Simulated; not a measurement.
# Spin–orbit coupling in the absorption of WS₂

Tungstenite (WS₂), space group P6₃/mmc (No. 194), a = 3.180 Å and c = 12.500 Å. Both runs use PBE on 9 × 9 × 2 k-points, from independent transitions between the bands; one adds spin–orbit coupling. The plot shows ε₂ for a field across the optic axis.

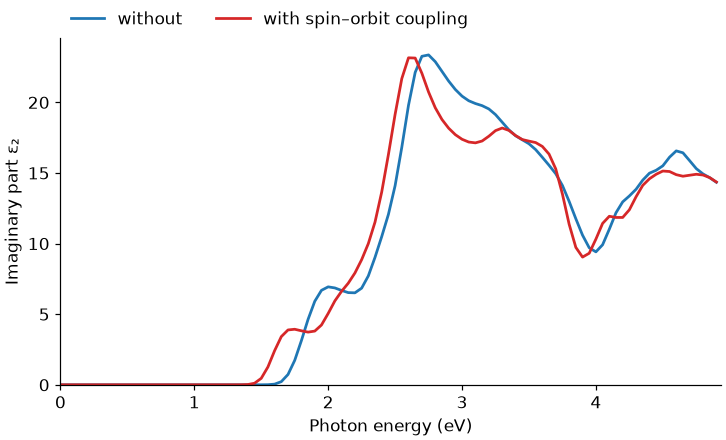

| run | smallest vertical gap (eV) | ε∞, field across the optic axis |
| --- | --- | --- |
| without | 1.74 | 14.43 |
| with spin–orbit coupling | 1.54 | 14.57 |

The coupling changes the smallest vertical gap by −0.20 eV. In the range drawn the two curves lie at most 22 % of the tallest peak apart. Small bumps can be left over from the k-mesh. Local fields are left out. The smallest gap of all, 1.19 eV on the mesh, is indirect; the weak absorption that sets in there needs phonons and is missing here. PBE as a rule gives too small a gap.

Unless a measurement is named, the values are calculated.

Wall times of the underlying runs (SCF and optical response, WS2, 6 atoms, k-mesh 8×8×2, cutoff 420 eV, dense mesh 9×9×2), all on 4 threads of Arm Neoverse V2, shared host:

| level | wall time |
| --- | --- |
| PBE | 45 s |
| PBE, spin-orbit | 11 min |
